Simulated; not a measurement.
# TePb (Fm-3m): converging the G0W0 gap

How do accuracy and time trade against each other in G0W0 on TePb (Fm-3m)?

Calculated with an electronic-structure code; G0W0 on PBE, plane waves, PAW.

## Step 1: The starting structure

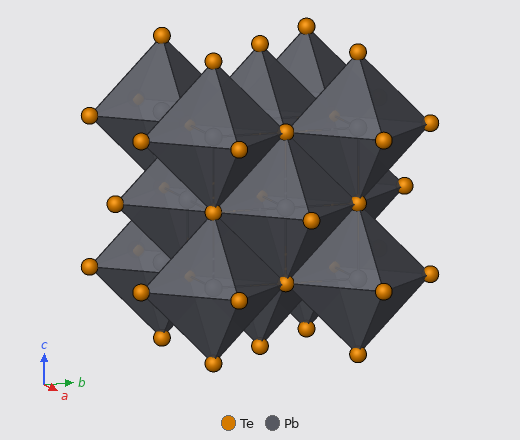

Start, viewed slightly off an axis; tellurium orange, lead dark grey. This picture shows the conventional cell, with its axes. Some periodic images of atoms are drawn too.

The cell and positions come from the Crystallography Open Database and are kept as given unless a step says otherwise. Spin-orbit coupling is left out unless a step names it. The default PAW set here is soft_2. Its files were made with PBE.

## Step 2: 71 empty bands, screening to 60 eV

Now the one-shot GW correction: screening in the RPA, then the self-energy of the levels asked for.

File input.yaml:

```yaml
crystal:
  lattice:
    - [0.0, 3.231, 3.231]
    - [3.231, 0.0, 3.231]
    - [3.231, 3.231, 0.0]
  atoms:
    - { symbol: Te, position: [0.5, 0.5, 0.5] }
    - { symbol: Pb, position: [0.0, 0.0, 0.0] }
kpoints:
  mp_grid: { grid: [4, 4, 4] }
hamiltonian:
  xc: pbe
scf:
  occupations: { method: fixed }
gw:
  n_empty_bands: 71
  ecut_chi: 60
  qp_bands: [v2, c2]
  qp_kpoints: band_edges
  screening: { model: contour_deformation }
```

Started as:

```bash
dft run input.yaml --threads 3 --pin off --max-ram 92160MiB --backend cuda --events-out ev --progress --plain --runs-dir out --devices 1 --max-vram 13GiB  # rebuilt from the run's record
```

Numbers of over 12 decimals in the logs are rounded to 6 here.

The program printed:

```text
GPUs: using 1 of 1 available (devices: 1).
Engine: dft, x86_64-unknown-linux-gnu
Pseudopotentials: kind: paw
Pseudopotential: Te, paw, valence charge 16, recommended cutoff 420 eV (normal), Te.paw
Pseudopotential: Pb, paw, valence charge 14, recommended cutoff 420 eV (normal), Pb.paw
Functional definition: PBE
  parameter kappa = 0.804
  parameter beta = 0.066725
  exchange = pbe_x(kappa = kappa, mu = beta*pi^2/3)
  correlation = pbe_c(beta = beta)
device memory: the entry about to start is reckoned to put 1.0 GiB on a device that reports 24.8 GiB free (of which the cap on the GPU budget leaves the run 13.0 GiB)
GPU FFT provider: cuFFT
GPU libraries: cuBLAS 13.8.2, cuFFT 12.4.0, cuSOLVER 12.3.4
Crystal: 2 atoms, lattice volume = 67.459 Å³
Basis set: ecut = 420 eV, 1363 PW (Γ)
Bands: 19, of which v1, the nominal top of the filled ones, is band 15 counted from 1 (14 counted from 0)
Symmetry: 48 space group operations
Space group: Fm-3m (ITA 225), of the structure as read, at distance tolerance 4.1e-5 Å
k-points: 8 of 64
Non-local potential: Te, projectors of the file, l = 0: 2, l = 1: 2, l = 2: 2, l = 3: 2
Non-local potential: Pb, projectors of the file, l = 0: 2, l = 1: 2, l = 2: 2, l = 3: 2
PAW form: soft (Blöchl's): semilocal exchange-correlation on the pseudo side does not see the compensation charge
PAW one-centre angular grid: Te, 590 points (default); XC on 64 Gauss nodes
PAW one-centre angular grid: Pb, 590 points (default); XC on 64 Gauss nodes
Initial density: superposition of atomic densities (neutral atoms: chi_scale 0, normalization atom), corrected by the library's trained network
Initial wavefunctions: pseudopotential atomic-orbital guess
GPU buffer pool allocated for 32768 grid points (all kernels)
GPU transforms: local potential and band sums: pruned to the plane-wave sphere, on 30×32×32
Functional: x = pbe(κ = 0.804, μ = 0.219515), c = pbe(β = 0.066725)
SCF iter   1: F=—  HF=-18887.158629 eV  |F-HF|=—  |Δ(HF+E_count)|=         —  Δρ=5.73e-4  dr2=2.01e-4  ethr=1.77e-3  ⟨swp⟩=4.9  Hψ=637  notcnv=0  defer=13
preconditioner: auto → none  [insulator: Δε(μ)=0.728 eV  Ē_g=14.751 eV  n_scr=14 (ndim 8)  ℏωp=20.2 eV  f_vac=0.014  ε∞_Penn≈2.9]
SCF iter   2: F=—  HF=-18887.156821 eV  |F-HF|=—  |Δ(HF+E_count)|=   1.81e-3  Δρ=3.95e-4  dr2=9.84e-5  ethr=6.71e-7  ⟨swp⟩=3.0  Hψ=404  notcnv=0  defer=13
SCF iter   3: F=—  HF=-18887.156834 eV  |F-HF|=—  |Δ(HF+E_count)|=   1.27e-5  Δρ=1.46e-4  dr2=1.11e-5  ethr=3.28e-7  ⟨swp⟩=2.0  Hψ=224  notcnv=0  defer=11
SCF iter   4: F=—  HF=-18887.156851 eV  |F-HF|=—  |Δ(HF+E_count)|=   1.70e-5  Δρ=5.26e-5  dr2=1.45e-6  ethr=3.72e-8  ⟨swp⟩=3.0  Hψ=269  notcnv=0  defer=13
SCF iter   5: F=—  HF=-18887.156852 eV  |F-HF|=—  |Δ(HF+E_count)|=   1.24e-6  Δρ=2.67e-5  dr2=6.28e-7  ethr=4.83e-9  ⟨swp⟩=2.6  Hψ=243  notcnv=0  defer=16
SCF iter   6: F=-18887.156852 eV  HF=-18887.156852 eV  |F-HF|=1.14e-7  |Δ(HF+E_count)|=   1.30e-7  Δρ=1.11e-5  dr2=9.07e-8  ethr=3.33e-10  ⟨swp⟩=5.1  Hψ=730  notcnv=0
SCF 1 converged in 6 iterations: F = -18887.156852 eV  dr2 = 9.07e-8
  greatest PAW one-centre occupation: 0.998 electrons in one spin orbital (limit 2), on the Te atom at site 0 (counted from 0), in its partial waves of l = 2
device memory: the entry about to start is reckoned to put 1.4 GiB on a device that reports 27.2 GiB free (of which the cap on the GPU budget leaves the run 13.0 GiB)
NSCF: frozen V_eff on 8 k-points
the band table was solved once the SCF had ended and its energy, with any forces and stress, was formed, with the checks that follow a solve (912 applications of the Hamiltonian). They found nothing against the state; the energy, forces and stress were not computed again (output.eigenvalues in the input reference)
device memory: the entry about to start is reckoned to put 2.2 GiB on a device that reports 25.7 GiB free (of which the cap on the GPU budget leaves the run 13.0 GiB)
NSCF: frozen V_eff on 8 k-points
G₀W₀ screening: q 1/8
[... further progress lines ...]
device memory: the entry about to start is reckoned to put 0.3 GiB on a device that reports 21.4 GiB free (of which the cap on the GPU budget leaves the run 13.0 GiB)
NSCF: frozen V_eff on 1 k-points
SCF converged after 6 iterations
Free energy (F): -18887.156852 eV
Harris-Foulkes:  -18887.156852 eV  (|F-HF|=1.14e-7)
Internal energy: -18887.156852 eV  (E = F + TS)
E sigma→0 (E₀):  -18887.156852 eV
Fermi energy:    8.702420 eV
--- Per-component energies (eV) ---
  E_band       = -316.612239
  E_kinetic    = 468.336499
  E_local      = -2385.269244  (includes V_loc(G=0)·N_el)
  E_nonlocal   = 39.828284
  E_hartree    = 1254.958915
  E_xc         = -345.567449
  E_vxc        = -237.115506  (∫ρ·V_xc dr)
  E_paw        = -15066.524547  (= ΣΔE_a)
  E_vpaw       = -712.291635  (= ΣTr[D̂ρ^β])
  E_aug_tail   = -0.000145  (compensation charges beyond the density's cutoff)
  E_ewald      = -2852.919164
  E_smearing   = -0.000000  (= −TS)
  E_closure    = 0.000000  (closes the sum)
  Σ components = -18887.156852   (vs F -18887.156852, Δ=0.00e0)
--- Band table (eV; the first three rows and the last of 8) ---
  k-point 0: bands = [... 11 lower, 3.1081, 7.3493, 7.3493, 7.3493, 12.7761, 12.7761, 12.7761, 14.5178]
  k-point 1: bands = [... 11 lower, 1.6917, 7.5128, 7.5128, 8.0447, 10.8218, 11.1516, 11.1516, 14.6605]
  k-point 2: bands = [... 11 lower, 0.1200, 7.8071, 7.8071, 8.7024, 9.4321, 9.9715, 9.9715, 17.0765]
  k-point 7: bands = [... 11 lower, 0.7258, 4.9120, 4.9120, 8.3396, 10.3712, 13.9228, 13.9228, 15.5501]
--- G₀W₀: contour deformation, 7 samples at zero and on the imaginary axis and 1 off it, 64 q-points, 71 empty bands' worth ---
  eigenvalues of the whole cell's RPA ε∞ on this k-mesh (on a slab, of 1 + 4πα/V) = 39.0908, 39.0908, 39.0908; static W/v taken at q = 0 is 0.025581
  bands read: the sum over 86 bands ends inside a degenerate multiplet in 3 slots, whose members it reads at an even weight; the widest, k=1: bands 86 to 87 (counted from 1) at 1/2 each
  gw.qp_kpoints: band_edges: 3 of 8 stored k-points solved, in 1 pass; an edge of the gap read off the rows below is read off those points alone
    valence top: of the k-points left out ik 1 came nearest to being solved in a further pass, in band 15 (counted from 1, as in the quasiparticle table): it holds the edge there only if its correction is more favourable than any solved in that band by at least 0.658 eV; those differ by 0.071 eV
    conduction bottom: of the k-points left out ik 1 came nearest to being solved in a further pass, in band 16 (counted from 1, as in the quasiparticle table): it holds the edge there only if its correction is more favourable than any solved in that band by at least 1.390 eV; those differ by 0.108 eV
    ik  band        ε_KS         Σx   Σc(E_QP)       V_xc       Z   E_QP_lin       E_QP  E_QP is
     2    14      7.8071   -15.6667     1.7852   -13.7664  0.7397     7.6917     7.6920  root
     2    15      8.7024   -15.4124     0.9025   -14.5302  0.7606     8.7227     8.7227  root
     2    16      9.4321    -8.0441    -3.1534   -11.3153  0.7740     9.5502     9.5499  root
     2    17      9.9715    -8.4711    -3.0751   -11.6870  0.7668    10.1127    10.1123  root
     5    14      7.6159   -15.1905     1.7161   -13.3492  0.7376     7.4903     7.4907  root
     5    15      8.0764   -14.5116     1.0154   -13.4450  0.7536     8.0251     8.0252  root
     5    16     10.3778    -9.5562    -3.1230   -12.9047  0.7615    10.6047    10.6033  root
     5    17     10.4826    -9.2081    -3.1029   -12.5130  0.7590    10.6859    10.6846  root
     7    14      4.9120   -14.5507     3.0213   -11.3363  0.6731     4.7169     4.7189  root
     7    15      8.3396   -15.7510     1.3591   -14.3615  0.7505     8.3092     8.3092  root
     7    16     10.3712    -8.7103    -3.3005   -12.2213  0.7628    10.5827    10.5816  root
     7    17     13.9228    -7.2188    -4.3699   -11.7456  0.7357    14.0804    14.0796  root
```

The job ended after 4.9 s (1 × NVIDIA H100 80GB HBM3 (shared by 6 runs) with 3 threads of AMD EPYC 7R13 (Zen 3), shared host; peak memory 1.1 GiB; 5.4 s of CPU time).

Reading the cycles: dr2 is the Hartree energy of the density residual (eV), the measure of convergence; HF is the Harris–Foulkes estimate of the energy, which meets the free energy F at convergence.

Numbers from this step:

| Quantity | Value |
| --- | --- |
| bands summed | 86 |
| RPA ε∞ on this mesh (eigenvalues) | 39.09, 39.09, 39.09 |
| plane waves in the screening matrix | 65 |
| q-points in the mesh | 64 |
| G0W0 gap on the mesh | 0.8272 eV |
| k of the valence top | 0, 0, -0.5 |
| k of the conduction bottom | 0, 0, -0.5 |
| starting gap on the mesh | 0.7297 eV |
| Z at the valence top | 0.7606 |
| Z at the conduction bottom | 0.7740 |
| least direct G0W0 gap on the computed points | 0.8272 eV |

The gap on the mesh goes from 0.73 eV to 0.83 eV, a correction of +0.10 eV. Between the two edge states, bare exchange in place of the xc potential would open the gap by 4.15 eV, and correlation takes back 4.06 eV.

## Step 3: 201 empty bands, screening to 120 eV

Another rung: the empty bands reach about as high as the screening cutoff, so the two stay in balance.

Changes to input.yaml since step 2:

```diff
@@ -15,4 +15,4 @@
 gw:
-  n_empty_bands: 71
-  ecut_chi: 60
+  n_empty_bands: 201
+  ecut_chi: 120
   qp_bands: [v2, c2]
```

The program printed:

```text
GPUs: using 1 of 1 available (devices: 1).
[...]
GPU FFT provider: cuFFT
GPU libraries: cuBLAS 13.8.2, cuFFT 12.4.0, cuSOLVER 12.3.4
Crystal: 2 atoms, lattice volume = 67.459 Å³
Basis set: ecut = 420 eV, 1363 PW (Γ)
Bands: 19, of which v1, the nominal top of the filled ones, is band 15 counted from 1 (14 counted from 0)
Symmetry: 48 space group operations
[...]
k-points: 8 of 64
[...]
GPU buffer pool allocated for 32768 grid points (all kernels)
[...]
SCF iter   1: F=—  HF=-18887.158629 eV  |F-HF|=—  |Δ(HF+E_count)|=         —  Δρ=5.73e-4  dr2=2.01e-4  ethr=1.77e-3  ⟨swp⟩=4.9  Hψ=637  notcnv=0  defer=13
[...]
SCF iter   6: F=-18887.156852 eV  HF=-18887.156852 eV  |F-HF|=1.14e-7  |Δ(HF+E_count)|=   1.30e-7  Δρ=1.11e-5  dr2=9.07e-8  ethr=3.33e-10  ⟨swp⟩=5.1  Hψ=730  notcnv=0
SCF 1 converged in 6 iterations: F = -18887.156852 eV  dr2 = 9.07e-8
[...]
NSCF: frozen V_eff on 8 k-points
[...]
G₀W₀ screening: q 1/8
[... further progress lines ...]
[...]
SCF converged after 6 iterations
Free energy (F): -18887.156852 eV
[...]
Internal energy: -18887.156852 eV  (E = F + TS)
E sigma→0 (E₀):  -18887.156852 eV
Fermi energy:    8.702420 eV
[...]
--- Band table (eV; the first three rows and the last of 8) ---
  k-point 0: bands = [... 11 lower, 3.1081, 7.3493, 7.3493, 7.3493, 12.7761, 12.7761, 12.7761, 14.5178]
  k-point 1: bands = [... 11 lower, 1.6917, 7.5128, 7.5128, 8.0447, 10.8218, 11.1516, 11.1516, 14.6605]
  k-point 2: bands = [... 11 lower, 0.1200, 7.8071, 7.8071, 8.7024, 9.4321, 9.9715, 9.9715, 17.0765]
  k-point 7: bands = [... 11 lower, 0.7258, 4.9120, 4.9120, 8.3396, 10.3712, 13.9228, 13.9228, 15.5501]
[...]
2    14      7.8071   -15.6667     1.4591   -13.7664  0.7371     7.3599     7.3660  root
     2    15      8.7024   -15.4124     0.5389   -14.5302  0.7579     8.3566     8.3591  root
     2    16      9.4321    -8.0441    -3.4093   -11.3153  0.7726     9.2944     9.2941  root
     2    17      9.9715    -8.4711    -3.3368   -11.6870  0.7655     9.8509     9.8506  root
     5    14      7.6159   -15.1905     1.4074   -13.3492  0.7353     7.1758     7.1822  root
     5    15      8.0764   -14.5116     0.6981   -13.4450  0.7513     7.7045     7.7079  root
     5    16     10.3778    -9.5562    -3.4398   -12.9047  0.7597    10.2868    10.2865  root
     5    17     10.4826    -9.2081    -3.3980   -12.5130  0.7573    10.3897    10.3894  root
     7    14      4.9120   -14.5507     2.8128   -11.3363  0.6764     4.5007     4.5104  root
     7    15      8.3396   -15.7510     1.0010   -14.3615  0.7477     7.9475     7.9511  root
     7    16     10.3712    -8.7103    -3.5852   -12.2213  0.7613    10.2971    10.2969  root
     7    17     13.9228    -7.2188    -4.6524   -11.7456  0.7332    13.7975    13.7971  root
```

It took 7 s on 1 × NVIDIA H100 80GB HBM3 (shared by 6 runs) with 3 threads; peak memory 1.1 GiB; 8.6 s of CPU time.

This step gave:

```yaml
bands_summed: 216
rpa_eps_infinity_on_this_mesh_eigenvalues: 39.10, 39.10, 39.10
plane_waves_in_the_screening_matrix: 181
q_points_in_the_mesh: 64
g0w0_gap_on_the_mesh: 0.9349 eV
k_of_the_valence_top: 0, 0, -0.5
k_of_the_conduction_bottom: 0, 0, -0.5
starting_gap_on_the_mesh: 0.7297 eV
z_at_the_valence_top: 0.7579
z_at_the_conduction_bottom: 0.7726
least_direct_g0w0_gap_on_the_computed_points: 0.9349 eV
```

Against the run with 4×4×4 mesh, 71 empty bands, screening to 60 eV, the gap moves by +0.11 eV.

## Step 4: 433 empty bands, screening to 200 eV

Changes to input.yaml since step 3:

```diff
@@ -15,4 +15,4 @@
 gw:
-  n_empty_bands: 201
-  ecut_chi: 120
+  n_empty_bands: 433
+  ecut_chi: 200.0
   qp_bands: [v2, c2]
```

The program printed:

```text
GPUs: using 1 of 1 available (devices: 1).
[...]
GPU FFT provider: cuFFT
GPU libraries: cuBLAS 13.8.2, cuFFT 12.4.0, cuSOLVER 12.3.4
Crystal: 2 atoms, lattice volume = 67.459 Å³
Basis set: ecut = 420 eV, 1363 PW (Γ)
Bands: 19, of which v1, the nominal top of the filled ones, is band 15 counted from 1 (14 counted from 0)
Symmetry: 48 space group operations
[...]
k-points: 8 of 64
[...]
5    16     10.3778    -9.5562    -3.5614   -12.9047  0.7592    10.1660    10.1650  root
     5    17     10.4826    -9.2081    -3.4989   -12.5130  0.7569    10.2894    10.2886  root
     7    14      4.9120   -14.5507     2.7478   -11.3363  0.6728     4.4332     4.4454  root
     7    15      8.3396   -15.7510     0.8607   -14.3615  0.7472     7.8029     7.8108  root
     7    16     10.3712    -8.7103    -3.6852   -12.2213  0.7609    10.1976    10.1970  root
     7    17     13.9228    -7.2188    -4.7466   -11.7456  0.7321    13.7039    13.7029  root
[key lines of the parts left out:]
SCF converged after 6 iterations
Free energy (F): -18887.156852 eV
Fermi energy:    8.702420 eV
```

The job ended after 7 s (1 × NVIDIA H100 80GB HBM3 (shared by 6 runs) with 3 threads; peak memory 1.4 GiB; 11 s of CPU time).

This step gave:

```
bands summed                                 : 448
RPA ε∞ on this mesh (eigenvalues)            : 39.06, 39.06, 39.06
plane waves in the screening matrix          : 411
G0W0 gap on the mesh                         : 1.019 eV
k of the valence top                         : 0, 0, -0.5
k of the conduction bottom                   : 0, 0, -0.5
starting gap on the mesh                     : 0.7297 eV
least direct G0W0 gap on the computed points : 1.019 eV
```

Against the run with 4×4×4 mesh, 201 empty bands, screening to 120 eV, the gap moves by +0.08 eV.

## Step 5: Changing the frequency model: 4×4×4 mesh, 201 empty bands, screening to 120 eV, plasmon pole

A plasmon pole stands in for the full frequency dependence of the screening; this run shows what that costs in accuracy. Bands and cutoff differ from the step before, so it is read against an earlier run that matches them.

input.yaml, the sections that differ from step 4:

```yaml
gw:
  n_empty_bands: 201
  ecut_chi: 120
  qp_bands: [v2, c2]
  qp_kpoints: band_edges
  screening: { model: godby_needs }
# crystal, kpoints, hamiltonian, scf: as in step 4
```

The program printed:

```text
GPUs: using 1 of 1 available (devices: 1).
[...]
GPU FFT provider: cuFFT
GPU libraries: cuBLAS 13.8.2, cuFFT 12.4.0, cuSOLVER 12.3.4
Crystal: 2 atoms, lattice volume = 67.459 Å³
Basis set: ecut = 420 eV, 1363 PW (Γ)
Bands: 19, of which v1, the nominal top of the filled ones, is band 15 counted from 1 (14 counted from 0)
Symmetry: 48 space group operations
[...]
k-points: 8 of 64
[...]
5    16     10.3778    -9.5562    -3.4311   -12.9047  0.7957    10.2952    10.2952  root
     5    17     10.4826    -9.2081    -3.4243   -12.5130  0.7959    10.3633    10.3632  root
     7    14      4.9120   -14.5507     2.5841   -11.3363  0.7621     4.2788     4.2817  root
     7    15      8.3396   -15.7510     1.0041   -14.3615  0.7841     7.9534     7.9542  root
     7    16     10.3712    -8.7103    -3.6066   -12.2213  0.7976    10.2756    10.2756  root
     7    17     13.9228    -7.2188    -4.6107   -11.7456  0.7813    13.8388    13.8388  root
[key lines of the parts left out:]
SCF converged after 6 iterations
Free energy (F): -18887.156852 eV
Fermi energy:    8.702420 eV
```

Elapsed: 8.4 s, on 1 × NVIDIA H100 80GB HBM3 (shared by 6 runs) with 3 threads; peak memory 1.2 GiB.

Numbers from this step:

| Property | Result |
| --- | --- |
| bands summed | 216 |
| plasmon-pole fit frequency | 24.76 eV |
| RPA ε∞ on this mesh (eigenvalues) | 39.10, 39.10, 39.10 |
| plane waves in the screening matrix | 181 |
| G0W0 gap on the mesh | 0.8825 eV |
| k of the valence top | 0, 0, -0.5 |
| k of the conduction bottom | 0, 0, -0.5 |
| starting gap on the mesh | 0.7297 eV |
| least direct G0W0 gap on the computed points | 0.8825 eV |

Against the run with 4×4×4 mesh, 201 empty bands, screening to 120 eV, the gap moves by −0.05 eV.

(Continued in part 2 of 2.)

[Paths, hosts, dates, memory and timing lines, banners, echoed tables and standing remarks are left out of the program output.]

[Logs are printed without paths, hosts, clocks, repeated set-up lines and the standing remarks that a program may print on its own settings, such as how far it seeks lower states.]

[Runs of the session that timed out or met a known fault of the program may be left out.]

[Cells called generated may have been cut or substituted from an entry of the Crystallography Open Database or the Materials Project.]

[Hosts, paths, dates, database ids (printed as entryN), source tags and the programs' standing remarks are cut or masked in the printed files.]
